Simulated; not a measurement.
## V_Na (+1) in a 56-atom cell of Na2WO4 (Fd-3m)

Aim: the structure, spin and electronic states of V_Na in Na2WO4 (Fd-3m) with charge +1. The model is a cell of 56 host atoms with 1 Na taken out.

Main program and level: unnamed code; plane-wave PAW DFT, PBEsol; relaxation and single points of a defect supercell at fixed charge in a uniform background.

### Step 1. Starting point

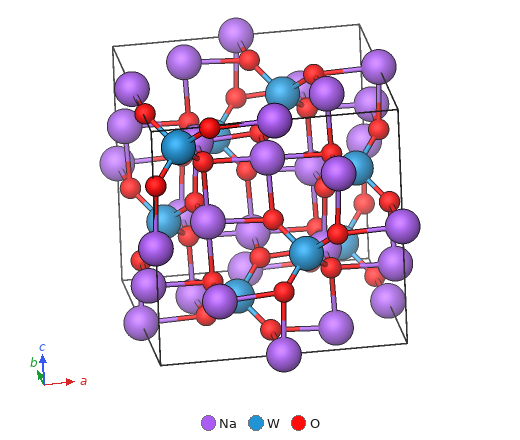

The cell as given, slightly off an axis (sodium purple, tungsten blue, oxygen red). Some periodic images of atoms are drawn too.

The cell holds 55 atoms: 15 Na, 8 W and 32 O. Its edges and angles: a = 9.109 Å, b = 9.109 Å, c = 9.109 Å, α = 90.0°, β = 90.0°, γ = 90.0°. It derives from Na2WO4 (space group Fd-3m). Nearest the centre at fractional (0.875, 0.375, 0.625): O46 at 2.39 Å, O38 at 2.39 Å, O27 at 2.39 Å, O42 at 2.39 Å, O54 at 2.39 Å, O28 at 2.39 Å, Na3 at 3.22 Å, Na14 at 3.22 Å. The cell carries charge +1.

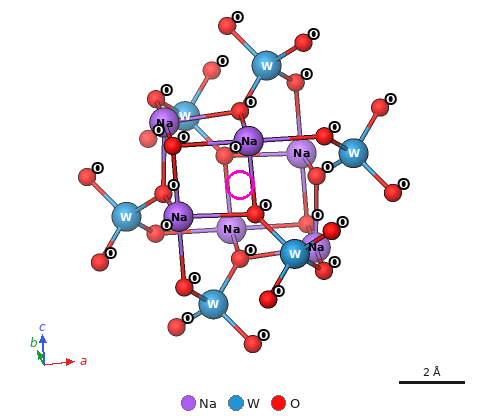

The atoms within 5 Å of the centre. A ring marks the centre wherever it is empty.

The host's dielectric constants go in as inputs: 2.87 for the electrons alone, 6.09 with the ions, from a response run on this crystal (DFPT, PBEsol) at that run's own cell.

The cell's shortest repeat is 9.1 Å.

### Step 2. Relaxation, PBEsol

Random displacements of about 0.05 Å break the site symmetry at the start, so that the relaxation can reach a distorted minimum if there is one. Forces are taken at one point at (¼, ¼, ¼). The cell holds 1 electron fewer than the neutral one, with a uniform background that keeps it neutral on the whole.

A first try with fixed occupations did not converge (80 cycles in all, 46 s). This run has a Fermi–Dirac width of 0.01 eV.

qp1.relax_smeared/input.yaml

```yaml
crystal:
  lattice:
    - [9.1091061, 0.0, 0.0]
    - [0.0, 9.1091061, 0.0]
    - [0.0, 0.0, 9.1091061]
  atoms:
    - { symbol: Na, position: [0.125, 0.375, 0.375] }
    - { symbol: Na, position: [0.125, 0.875, 0.875] }
    - { symbol: Na, position: [0.625, 0.375, 0.875] }
    - { symbol: Na, position: [0.625, 0.875, 0.375] }
    - { symbol: Na, position: [0.375, 0.125, 0.375] }
    - { symbol: Na, position: [0.375, 0.625, 0.875] }
    - { symbol: Na, position: [0.875, 0.125, 0.875] }
    - { symbol: Na, position: [0.875, 0.625, 0.375] }
    - { symbol: Na, position: [0.375, 0.375, 0.125] }
    - { symbol: Na, position: [0.375, 0.875, 0.625] }
    - { symbol: Na, position: [0.875, 0.375, 0.625] }
    - { symbol: Na, position: [0.875, 0.875, 0.125] }
    - { symbol: Na, position: [0.125, 0.125, 0.125] }
    - { symbol: Na, position: [0.125, 0.625, 0.625] }
    - { symbol: Na, position: [0.625, 0.125, 0.625] }
    - { symbol: Na, position: [0.625, 0.625, 0.125] }
    - { symbol: W, position: [0.25, 0.25, 0.75] }
    - { symbol: W, position: [0.25, 0.75, 0.25] }
    - { symbol: W, position: [0.75, 0.25, 0.25] }
    - { symbol: W, position: [0.75, 0.75, 0.75] }
    - { symbol: W, position: [0.0, 0.0, 0.5] }
    - { symbol: W, position: [0.0, 0.5, 0.0] }
    - { symbol: W, position: [0.5, 0.0, 0.0] }
    - { symbol: W, position: [0.5, 0.5, 0.5] }
    - { symbol: O, position: [0.36328797, 0.13671203, 0.63671203] }
    - { symbol: O, position: [0.36328797, 0.63671203, 0.13671203] }
    - { symbol: O, position: [0.86328797, 0.13671203, 0.13671203] }
    - { symbol: O, position: [0.86328797, 0.63671203, 0.63671203] }
    - { symbol: O, position: [0.13671203, 0.36328797, 0.63671203] }
    - { symbol: O, position: [0.13671203, 0.86328797, 0.13671203] }
    - { symbol: O, position: [0.63671203, 0.36328797, 0.13671203] }
    - { symbol: O, position: [0.63671203, 0.86328797, 0.63671203] }
    - { symbol: O, position: [0.13671203, 0.13671203, 0.86328797] }
    - { symbol: O, position: [0.13671203, 0.63671203, 0.36328797] }
    - { symbol: O, position: [0.63671203, 0.13671203, 0.36328797] }
    - { symbol: O, position: [0.63671203, 0.63671203, 0.86328797] }
    - { symbol: O, position: [0.36328797, 0.36328797, 0.86328797] }
    - { symbol: O, position: [0.36328797, 0.86328797, 0.36328797] }
    - { symbol: O, position: [0.86328797, 0.36328797, 0.36328797] }
    - { symbol: O, position: [0.86328797, 0.86328797, 0.86328797] }
    - { symbol: O, position: [0.38671203, 0.11328797, 0.11328797] }
    - { symbol: O, position: [0.38671203, 0.61328797, 0.61328797] }
    - { symbol: O, position: [0.88671203, 0.11328797, 0.61328797] }
    - { symbol: O, position: [0.88671203, 0.61328797, 0.11328797] }
    - { symbol: O, position: [0.11328797, 0.38671203, 0.11328797] }
    - { symbol: O, position: [0.11328797, 0.88671203, 0.61328797] }
    - { symbol: O, position: [0.61328797, 0.38671203, 0.61328797] }
    - { symbol: O, position: [0.61328797, 0.88671203, 0.11328797] }
    - { symbol: O, position: [0.11328797, 0.11328797, 0.38671203] }
    - { symbol: O, position: [0.11328797, 0.61328797, 0.88671203] }
    - { symbol: O, position: [0.61328797, 0.11328797, 0.88671203] }
    - { symbol: O, position: [0.61328797, 0.61328797, 0.38671203] }
    - { symbol: O, position: [0.38671203, 0.38671203, 0.38671203] }
    - { symbol: O, position: [0.38671203, 0.88671203, 0.88671203] }
    - { symbol: O, position: [0.88671203, 0.38671203, 0.88671203] }
    - { symbol: O, position: [0.88671203, 0.88671203, 0.38671203] }
  supercell: [1, 1, 1]
  defects: [{ vacancy: 10 }]
total_charge: 1
basis:
  ecutwfc: 420
  xc_grid: 2
hamiltonian:
  xc: pbesol
kpoints:
  mp_grid: { grid: [1, 1, 1], shift: [0.25, 0.25, 0.25] }
scf:
  occupations: { method: fermi_dirac, width: 0.01 }
  max_iter: 80
output:
  forces: true
  charged_corrections: { epsilon: 2.87, static_epsilon: 6.09 }
relax:
  f_tol: 0.02
  max_steps: 80
  random_displacement: { amplitude: 0.05, seed: 204 }
checkpoint:
  write: "../qp1.relax_smeared.run"
  compress: false
  write_wavefunctions: true
  write_every: 100000
```

Launch:

```sh
$ dft run input.yaml --threads 4 --pin off --max-ram 7536MiB --backend cpu --events-out ev --progress --plain --runs-dir out
```

Numbers of over 12 decimals in the logs are rounded to 6 here.

The program printed:

```text
[... repeated set-up lines and file paths are left out, and long positions are rounded to six places ...]
Engine: dft, aarch64-unknown-linux-gnu
Pseudopotentials: kind: paw
Pseudopotential: Na, paw, valence charge 9, recommended cutoff 420 eV (normal), Na.paw
Pseudopotential: W, paw, valence charge 14, recommended cutoff 420 eV (normal), W.paw
Pseudopotential: O, paw, valence charge 6, recommended cutoff 420 eV (normal), O.paw
Functional definition: PBEsol
  exchange = pbesol_x
  correlation = pbesol_c
Crystal: 55 atoms, lattice volume = 755.835 Å³
Basis set: ecut = 420 eV, 14771 PW (Γ), exchange–correlation on 128×128×128 points (8 copies of the dense FFT grid, shifted against one another)
Bands: 274, of which v1, the nominal top of the filled ones, is band 219 counted from 1 (218 counted from 0)
Symmetry: 1 space group operations
k-points: 1
Non-local potential: Na, projectors of the file, l = 0: 3, l = 1: 2, l = 2: 1
Non-local potential: W, projectors of the file, l = 0: 3, l = 1: 2, l = 2: 2, l = 3: 1
Non-local potential: O, projectors of the file, l = 0: 2, l = 1: 2, l = 2: 1
PAW form: soft (Blöchl's): semilocal exchange-correlation on the pseudo side does not see the compensation charge
PAW frozen core: Na, regenerated for the run's functional, and the local potential with it (the file was generated under x = pbe(κ = 0.804, μ = 0.219515), c = pbe(β = 0.066725))
PAW frozen core: W, regenerated for the run's functional, and the local potential with it (the file was generated under x = pbe(κ = 0.804, μ = 0.219515), c = pbe(β = 0.066725))
PAW frozen core: O, regenerated for the run's functional, and the local potential with it (the file was generated under x = pbe(κ = 0.804, μ = 0.219515), c = pbe(β = 0.066725))
PAW one-centre angular grid: Na, 110 points (default); XC on 64 Gauss nodes
PAW one-centre angular grid: W, 590 points (default); XC on 64 Gauss nodes
PAW one-centre angular grid: O, 110 points (default); XC on 64 Gauss nodes
Initial density: superposition of atomic densities (neutral atoms scaled as one to the charged cell's electrons: chi_scale 0, normalization atom), corrected by the library's trained network
Initial wavefunctions: pseudopotential atomic-orbital guess
Functional: x = pbesol(κ = 0.804, μ = 0.123457), c = pbesol(β = 0.046)
SCF iter   1: F=—  HF=-122176.065451 eV  |F-HF|=—  |Δ(HF+E_count)|=         —  Δρ=3.56e-2  dr2=1.46e1  ethr=1.77e-3  ⟨swp⟩=6.0  Hψ=957  notcnv=0  defer=44
preconditioner: auto → Resta (q_TF=auto, 2.491 Å⁻¹)  ε∞=3.5  [insulator: Δε(μ)=0.109 eV  Ē_g=15.830 eV  σ=0.010 eV  W_gap=0.99  n_scr=202 (ndim 8)  ℏωp=25.1 eV  f_vac=0.062  D(μ)=1.68/eV (n_scr^D=0)  ε∞_Penn≈3.5]
SCF iter   2: F=—  HF=-122177.795527 eV  |F-HF|=—  |Δ(HF+E_count)|=    1.73e0  Δρ=4.45e-2  dr2=1.73e1  ethr=1.77e-3  ⟨swp⟩=3.0  Hψ=552  notcnv=0  defer=47
SCF iter   3: F=—  HF=-122175.612319 eV  |F-HF|=—  |Δ(HF+E_count)|=    2.18e0  Δρ=2.35e-2  dr2=6.56e0  ethr=1.77e-3  ⟨swp⟩=3.0  Hψ=457  notcnv=0  defer=42
SCF iter   4: F=—  HF=-122175.106600 eV  |F-HF|=—  |Δ(HF+E_count)|=   5.06e-1  Δρ=1.85e-2  dr2=4.24e0  ethr=1.50e-3  ⟨swp⟩=2.0  Hψ=317  notcnv=0  defer=43
SCF iter   5: F=—  HF=-122175.031716 eV  |F-HF|=—  |Δ(HF+E_count)|=   7.49e-2  Δρ=1.75e-2  dr2=3.90e0  ethr=9.67e-4  ⟨swp⟩=1.0  Hψ=231  notcnv=0  defer=43
SCF iter   6: F=—  HF=-122174.974545 eV  |F-HF|=—  |Δ(HF+E_count)|=   5.72e-2  Δρ=1.72e-2  dr2=3.55e0  ethr=8.90e-4  ⟨swp⟩=1.0  Hψ=231  notcnv=0  defer=43
SCF iter   7: F=—  HF=-122174.988485 eV  |F-HF|=—  |Δ(HF+E_count)|=   1.39e-2  Δρ=1.97e-2  dr2=4.40e0  ethr=8.10e-4  ⟨swp⟩=1.0  Hψ=231  notcnv=0  defer=43
SCF iter   8: F=—  HF=-122174.995546 eV  |F-HF|=—  |Δ(HF+E_count)|=   7.06e-3  Δρ=1.85e-2  dr2=3.75e0  ethr=8.10e-4  ⟨swp⟩=3.0  Hψ=233  notcnv=0  defer=43
SCF iter   9: F=—  HF=-122174.823103 eV  |F-HF|=—  |Δ(HF+E_count)|=   1.72e-1  Δρ=1.45e-2  dr2=2.23e0  ethr=8.10e-4  ⟨swp⟩=1.0  Hψ=316  notcnv=0  defer=43
SCF iter  10: F=—  HF=-122174.810386 eV  |F-HF|=—  |Δ(HF+E_count)|=   1.27e-2  Δρ=1.55e-2  dr2=3.01e0  ethr=5.08e-4  ⟨swp⟩=2.0  Hψ=228  notcnv=0  defer=43
SCF iter  11: F=—  HF=-122174.769157 eV  |F-HF|=—  |Δ(HF+E_count)|=   4.12e-2  Δρ=9.07e-3  dr2=9.35e-1  ethr=5.08e-4  ⟨swp⟩=1.0  Hψ=226  notcnv=0  defer=43
SCF iter  12: F=—  HF=-122174.780741 eV  |F-HF|=—  |Δ(HF+E_count)|=   1.16e-2  Δρ=9.76e-3  dr2=1.06e0  ethr=2.13e-4  ⟨swp⟩=1.0  Hψ=316  notcnv=0  defer=45
SCF iter  13: F=—  HF=-122174.824771 eV  |F-HF|=—  |Δ(HF+E_count)|=   4.40e-2  Δρ=1.01e-2  dr2=1.25e0  ethr=2.13e-4  ⟨swp⟩=1.0  Hψ=226  notcnv=0  defer=45
SCF iter  14: F=—  HF=-122174.807106 eV  |F-HF|=—  |Δ(HF+E_count)|=   1.77e-2  Δρ=8.76e-3  dr2=9.61e-1  ethr=2.13e-4  ⟨swp⟩=1.0  Hψ=226  notcnv=0  defer=45
SCF iter  15: F=—  HF=-122174.783948 eV  |F-HF|=—  |Δ(HF+E_count)|=   2.32e-2  Δρ=8.00e-3  dr2=7.94e-1  ethr=2.13e-4  ⟨swp⟩=1.0  Hψ=226  notcnv=0  defer=45
SCF iter  16: F=—  HF=-122174.768301 eV  |F-HF|=—  |Δ(HF+E_count)|=   1.56e-2  Δρ=7.13e-3  dr2=6.46e-1  ethr=1.81e-4  ⟨swp⟩=1.0  Hψ=226  notcnv=0  defer=46
SCF iter  17: F=—  HF=-122174.751753 eV  |F-HF|=—  |Δ(HF+E_count)|=   1.65e-2  Δρ=5.88e-3  dr2=4.41e-1  ethr=1.47e-4  ⟨swp⟩=1.0  Hψ=226  notcnv=0  defer=46
SCF iter  18: F=—  HF=-122174.732845 eV  |F-HF|=—  |Δ(HF+E_count)|=   1.89e-2  Δρ=3.49e-3  dr2=1.37e-1  ethr=1.01e-4  ⟨swp⟩=1.0  Hψ=226  notcnv=0  defer=46
SCF iter  19: F=—  HF=-122174.727236 eV  |F-HF|=—  |Δ(HF+E_count)|=   5.61e-3  Δρ=2.02e-3  dr2=4.28e-2  ethr=3.12e-5  ⟨swp⟩=1.0  Hψ=226  notcnv=0  defer=48
SCF iter  20: F=—  HF=-122174.726750 eV  |F-HF|=—  |Δ(HF+E_count)|=   4.86e-4  Δρ=2.08e-3  dr2=5.82e-2  ethr=9.78e-6  ⟨swp⟩=1.0  Hψ=226  notcnv=0  defer=48
SCF iter  21: F=—  HF=-122174.726503 eV  |F-HF|=—  |Δ(HF+E_count)|=   2.47e-4  Δρ=1.68e-3  dr2=3.65e-2  ethr=9.78e-6  ⟨swp⟩=1.0  Hψ=226  notcnv=0  defer=48
SCF iter  22: F=—  HF=-122174.726118 eV  |F-HF|=—  |Δ(HF+E_count)|=   3.85e-4  Δρ=1.32e-3  dr2=2.35e-2  ethr=8.33e-6  ⟨swp⟩=1.0  Hψ=226  notcnv=0  defer=48
SCF iter  23: F=—  HF=-122174.725569 eV  |F-HF|=—  |Δ(HF+E_count)|=   5.50e-4  Δρ=8.30e-4  dr2=8.09e-3  ethr=5.37e-6  ⟨swp⟩=1.0  Hψ=226  notcnv=0  defer=48
SCF iter  24: F=—  HF=-122174.733228 eV  |F-HF|=—  |Δ(HF+E_count)|=   7.66e-3  Δρ=7.25e-4  dr2=6.62e-3  ethr=1.85e-6  ⟨swp⟩=1.0  Hψ=274  notcnv=0  defer=48
SCF iter  25: F=—  HF=-122174.733103 eV  |F-HF|=—  |Δ(HF+E_count)|=   1.26e-4  Δρ=3.62e-4  dr2=1.78e-3  ethr=1.51e-6  ⟨swp⟩=1.0  Hψ=226  notcnv=0  defer=48
SCF iter  26: F=—  HF=-122174.733045 eV  |F-HF|=—  |Δ(HF+E_count)|=   5.73e-5  Δρ=2.83e-4  dr2=1.10e-3  ethr=4.07e-7  ⟨swp⟩=1.0  Hψ=226  notcnv=0  defer=48
[...]
SCF 1 converged in 34 iterations: F = -122174.732925 eV  dr2 = 3.59e-6
  greatest PAW one-centre occupation: 1.000 electrons in one spin orbital (limit 2), on the W atom at site 21 (counted from 0), in its partial waves of l = 0
relax step   1: F+E_penalty+E_count = -122174.73292540 eV  Δ(F+E_penalty+E_count) = +0.000e0 eV  max|allowed force component| = 4.367e0 eV/Å  Δτ_max = 0.0000 Å  (34 SCF iters, dr2 threshold 1.00e-5 eV, accepted)
[... the SCF cycles and remarks between the steps are left out from here to the last step ...]
relax step   2: F+E_penalty+E_count = -122176.10621733 eV  Δ(F+E_penalty+E_count) = -1.373e0 eV  max|allowed force component| = 8.337e-1 eV/Å  Δτ_max = 0.1327 Å  (15 SCF iters, dr2 threshold 1.00e-4 eV, accepted)
relax step   3: F+E_penalty+E_count = -122176.28236145 eV  Δ(F+E_penalty+E_count) = -1.761e-1 eV  max|allowed force component| = 7.901e-2 eV/Å  Δτ_max = 0.1231 Å  (16 SCF iters, dr2 threshold 4.34e-5 eV, accepted)
relax step   4: F+E_penalty+E_count = -122176.28857260 eV  Δ(F+E_penalty+E_count) = -6.211e-3 eV  max|allowed force component| = 2.793e-2 eV/Å  Δτ_max = 0.0248 Å  (19 SCF iters, accepted)
SCF iter   1: F=—  HF=-122176.284188 eV  |F-HF|=—  |Δ(HF+E_count)|=         —  Δρ=1.06e-3  dr2=9.15e-3  ethr=2.09e-5  ⟨swp⟩=6.0  Hψ=561  notcnv=0  defer=37
SCF iter   2: F=—  HF=-122176.283466 eV  |F-HF|=—  |Δ(HF+E_count)|=   7.22e-4  Δρ=5.05e-4  dr2=2.66e-3  ethr=2.09e-6  ⟨swp⟩=2.0  Hψ=317  notcnv=0  defer=37
SCF iter   3: F=—  HF=-122176.283439 eV  |F-HF|=—  |Δ(HF+E_count)|=   2.73e-5  Δρ=4.58e-4  dr2=2.27e-3  ethr=6.06e-7  ⟨swp⟩=1.0  Hψ=237  notcnv=0  defer=37
SCF iter   4: F=—  HF=-122176.283354 eV  |F-HF|=—  |Δ(HF+E_count)|=   8.47e-5  Δρ=2.75e-4  dr2=8.65e-4  ethr=5.18e-7  ⟨swp⟩=1.0  Hψ=237  notcnv=0  defer=37
SCF iter   5: F=—  HF=-122176.283298 eV  |F-HF|=—  |Δ(HF+E_count)|=   5.65e-5  Δρ=1.75e-4  dr2=2.56e-4  ethr=1.98e-7  ⟨swp⟩=1.0  Hψ=237  notcnv=0  defer=37
SCF iter   6: F=—  HF=-122176.283317 eV  |F-HF|=—  |Δ(HF+E_count)|=   1.91e-5  Δρ=9.74e-5  dr2=1.20e-4  ethr=5.84e-8  ⟨swp⟩=2.0  Hψ=269  notcnv=0  defer=37
SCF iter   7: F=—  HF=-122176.283310 eV  |F-HF|=—  |Δ(HF+E_count)|=   6.76e-6  Δρ=7.18e-5  dr2=6.44e-5  ethr=2.74e-8  ⟨swp⟩=1.0  Hψ=237  notcnv=0  defer=37
SCF iter   8: F=—  HF=-122176.289018 eV  |F-HF|=—  |Δ(HF+E_count)|=   5.71e-3  Δρ=5.06e-5  dr2=2.73e-5  ethr=1.47e-8  ⟨swp⟩=2.0  Hψ=449  notcnv=0  defer=37
SCF iter   9: F=—  HF=-122176.289018 eV  |F-HF|=—  |Δ(HF+E_count)|=   2.81e-7  Δρ=2.67e-5  dr2=7.03e-6  ethr=6.23e-9  ⟨swp⟩=3.0  Hψ=440  notcnv=0  defer=37
SCF iter  10: F=—  HF=-122176.289018 eV  |F-HF|=—  |Δ(HF+E_count)|=   5.54e-7  Δρ=1.75e-5  dr2=3.43e-6  ethr=1.60e-9  ⟨swp⟩=1.0  Hψ=237  notcnv=0  defer=37
SCF iter  11: F=—  HF=-122176.289018 eV  |F-HF|=—  |Δ(HF+E_count)|=   1.22e-7  Δρ=1.41e-5  dr2=2.34e-6  ethr=7.82e-10  ⟨swp⟩=1.0  Hψ=237  notcnv=0  defer=37
SCF iter  12: F=—  HF=-122176.289018 eV  |F-HF|=—  |Δ(HF+E_count)|=   8.35e-8  Δρ=1.09e-5  dr2=1.30e-6  ethr=5.34e-10  ⟨swp⟩=2.0  Hψ=269  notcnv=0  defer=37
SCF iter  13: F=—  HF=-122176.289017 eV  |F-HF|=—  |Δ(HF+E_count)|=   1.12e-7  Δρ=6.72e-6  dr2=4.91e-7  ethr=2.97e-10  ⟨swp⟩=1.0  Hψ=237  notcnv=0  defer=37
SCF iter  14: F=—  HF=-122176.289017 eV  |F-HF|=—  |Δ(HF+E_count)|=   1.00e-8  Δρ=3.19e-6  dr2=1.10e-7  ethr=1.12e-10  ⟨swp⟩=1.0  Hψ=237  notcnv=0  defer=37
SCF iter  15: F=-122176.289017 eV  HF=-122176.289017 eV  |F-HF|=5.76e-8  |Δ(HF+E_count)|=   2.21e-9  Δρ=2.54e-6  dr2=6.53e-8  ethr=2.28e-11  ⟨swp⟩=4.0  Hψ=615  notcnv=0
SCF 5 converged in 15 iterations: F = -122176.289017 eV  dr2 = 6.53e-8
relax step   5: F+E_penalty+E_count = -122176.28901741 eV  Δ(F+E_penalty+E_count) = -4.448e-4 eV  max|allowed force component| = 1.219e-2 eV/Å  Δτ_max = 0.0081 Å  (15 SCF iters, accepted)
NSCF: frozen V_eff on 1 k-points
the band table was solved once a step of the walk had ended and its energy, with any forces and stress, was formed, with the checks that follow a solve (958 applications of the Hamiltonian). They found nothing against the state; [...]
SCF converged after 15 iterations
Free energy (F): -122176.289017 eV
Harris-Foulkes:  -122176.289017 eV  (|F-HF|=5.76e-8)
Internal energy: -122176.251425 eV  (E = F + TS)
E sigma→0 (E₀):  -122176.270221 eV
Entropy (-TS):   -0.037592 eV (-0.683 meV/atom)
Fermi energy:    4.000177 eV
--- Per-component energies (eV) ---
  E_band       = -5745.386132
  E_kinetic    = 10952.256354
  E_local      = -40132.618549  (includes V_loc(G=0)·N_el)
  E_nonlocal   = 3305.092018
  E_hartree    = 14230.038161
  E_xc         = -4998.581658
  E_vxc        = -5602.318975  (∫ρ·V_xc dr)
  E_paw        = -76154.758776  (= ΣΔE_a)
  E_vpaw       = -2727.955442  (= ΣTr[D̂ρ^β])
  E_aug_tail   = 0.078514  (compensation charges beyond the density's cutoff)
  E_ewald      = -29381.481446
  E_core_change = 3.723957  (= ΣΔE_core)
  E_smearing   = -0.037592  (= −TS)
  E_closure    = 0.000000  (closes the sum)
  E_deformation_potential = 13.931421  (in the stress; not in F)
  Σ components = -122176.289017   (vs F -122176.289017, Δ=0.00e0)
--- Forces (eV/Å), atoms counted from 1 ---
  atom   1  Na    -0.00007057     0.00024686    -0.00035658
  atom   2  Na     0.00196026    -0.00041791    -0.00003825
  atom   3  Na     0.00106294    -0.00124158    -0.00029814
  [... 3 atoms left out ...]
  atom   7  Na     0.00002057    -0.00019245     0.00030021
  atom   8  Na     0.00021843     0.00104045    -0.00101690
  [... 5 atoms left out ...]
  atom  14  Na    -0.00179237    -0.00145088     0.00070475
  [... 12 atoms left out ...]
  atom  27  O      0.00029848    -0.00238130     0.00253778
  atom  28  O      0.00121659     0.00138837     0.00091634
  [... 9 atoms left out ...]
  atom  38  O      0.00129010    -0.00287808    -0.00057660
  [... 3 atoms left out ...]
  atom  42  O     -0.00383024    -0.00025422     0.00070357
  [... 3 atoms left out ...]
  atom  46  O      0.00004745    -0.00185985     0.00307485
  [... 7 atoms left out ...]
  atom  54  O      0.00161239     0.00307336     0.00067213
  [... 1 atom left out ...]
  max |Σ_I F_I| component: 7.95e-5 eV/Å
--- Charged-cell corrections in eV (Makov–Payne, q = +1.000 e, ε = 6.090) ---
  F (periodic)     = -122176.289017  (uncorrected; the corrections below are reported, never added to it)
  E_corr1          = +0.368242  (monopole, q²α_M/2εL)
  F Makov-Payne    = -122175.920775  (F + E_corr1; no measured alignment; for a localised charge, not one spread in a band: unchecked)
  no potential alignment in this run, which stands beside a crystal: run the host's input off dft write-host-input, and read the two finished runs by dft place-levels (neither reads a slab, a wire or a sheet, whose cell leaves a vacuum)
--- Band table (eV) ---
  k-point 0: bands = ["-68.8057", "-68.8055", "-68.7581", "-68.7580", [... 266 left out ...] "13.6089", "14.1459", "14.3173", "14.3610"]
--- Relaxed structure (5 steps of the walk, 5 accepted, 0 SCFs on fresh bases) ---
  F+E_penalty+E_count = -122176.28901741 eV   max|allowed force component| = 1.219e-2 eV/Å
  atoms:
    - { symbol: Na, position: [0.115124, 0.370518, 0.384505] }
    - { symbol: Na, position: [0.123936, 0.874833, 0.873548] }
    - { symbol: Na, position: [0.635331, 0.380209, 0.864750] }
    [... 3 atoms left out ...]
    - { symbol: Na, position: [0.880181, 0.135460, 0.864954] }
    - { symbol: Na, position: [0.870438, 0.615338, 0.384668] }
    [... 5 atoms left out ...]
    - { symbol: Na, position: [0.636369, 0.136190, 0.619508] }
    [... 12 atoms left out ...]
    - { symbol: O, position: [0.861323, 0.651152, 0.637470] }
    - { symbol: O, position: [0.150925, 0.361161, 0.637345] }
    [... 9 atoms left out ...]
    - { symbol: O, position: [0.861612, 0.362000, 0.348587] }
    [... 3 atoms left out ...]
    - { symbol: O, position: [0.889792, 0.100031, 0.612072] }
    [... 3 atoms left out ...]
    - { symbol: O, position: [0.599929, 0.389459, 0.611809] }
    [... 7 atoms left out ...]
    - { symbol: O, position: [0.888678, 0.388781, 0.900957] }
    [... 1 atom left out ...]
```

It took 91 s on 4 threads of Arm Neoverse V1, shared host; peak memory 1.4 GiB.

(Continued in part 2 of 2.)

[Logs are printed without paths, hosts, clocks, repeated set-up lines and the standing remarks that a program may print on its own settings, such as how far it seeks lower states.]

[Hosts, paths, dates, database ids (printed as entryN), source tags and the programs' standing remarks are cut or masked in the printed files.]

[A defect's name tells the site on which it was built; relaxed atoms can leave that site.]

[For some hosts the program warned that the k-mesh of the response run may be too coarse for force constants and the static dielectric constant; such warnings are not shown here.]
